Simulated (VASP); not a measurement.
# ZrSeS: electron bands

Two layers of ZrSeS, a = 3.750 Å in the plane. The bands below were calculated in VASP with the PBEsol functional (a plane-wave cutoff of 300 eV and 9 × 9 × 1 k-points). Dots are the computed points. Zero is the top of the valence band.

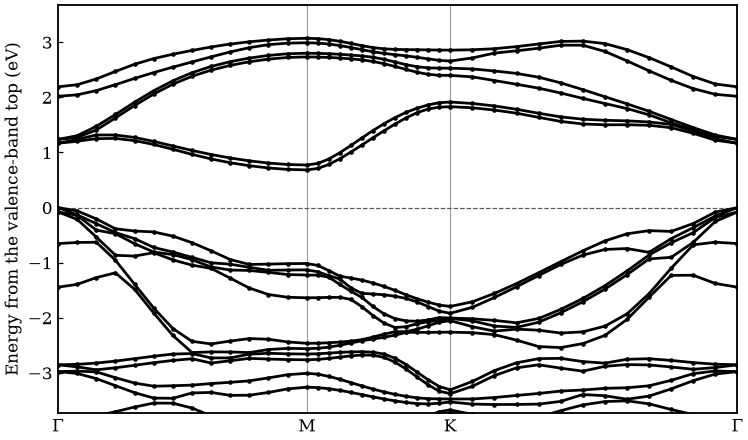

## Read from the plot

1. Where on the path does the valence band peak?
2. Where does the lowest empty state lie?
3. Is the gap on this path direct, and how large is it?

## Answers

1. At Γ.
2. At M.
3. Indirect, 0.68 eV; the smallest vertical gap is 1.17 eV.

Gaps from PBEsol tend to fall short of measured ones, often by a third or more. The run leaves out spin–orbit coupling, which splits some of these bands by up to a few tenths of an eV.

Measured cost: 31 s on 2 MPI ranks of Intel Xeon 6975P-C (Granite Rapids), shared host (VASP, SCF, bands and DOS, PBEsol, ZrSeS, 6 atoms, k-mesh 9×9×1, cutoff 300 eV).
